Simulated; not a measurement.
# Gallium: reflectivity from infrared to ultraviolet

Gallium (Ga), orthorhombic, space group Cmce (No. 64); a = 4.523 Å, b = 7.661 Å and c = 4.524 Å. The program computed the response with PBE, for independent particles, on a mesh of 10 × 10 × 10 k-points. The carriers enter as a Drude term with a damping of 0.05 eV, which is set by hand. The field points along the crystal's 4.52 Å period.

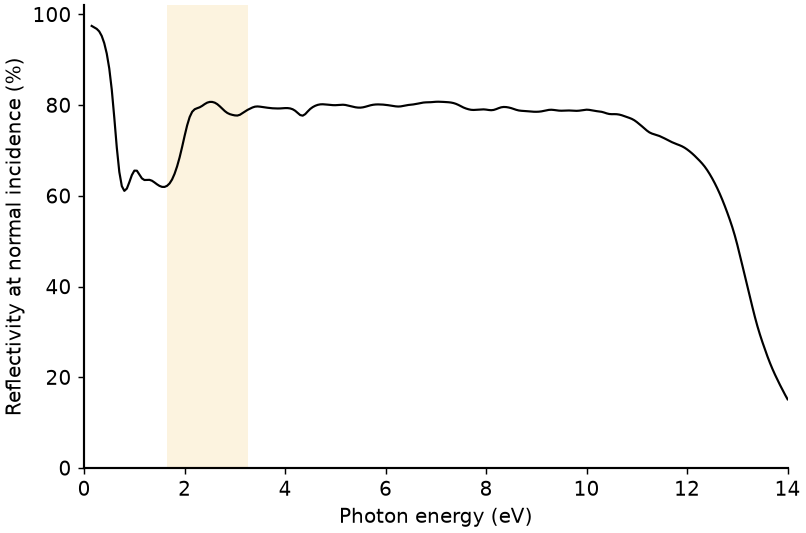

At 0.5 eV the metal reflects 88 % of the light. Within the visible range (shaded) the value runs between 62 and 81 %. Reflectivity falls under one half at 13.0 eV. The carriers alone would have a plasma energy of 5.3 eV; transitions between bands shape the curve as well.

Local fields are left out.

Run time: 7 min on 4 threads of Intel Xeon at 2.50GHz (Skylake/Cascade Lake), shared host (SCF and optical response, PBE, Ga, 4 atoms, k-mesh 8×8×7, cutoff 420 eV, dense mesh 10×10×10).
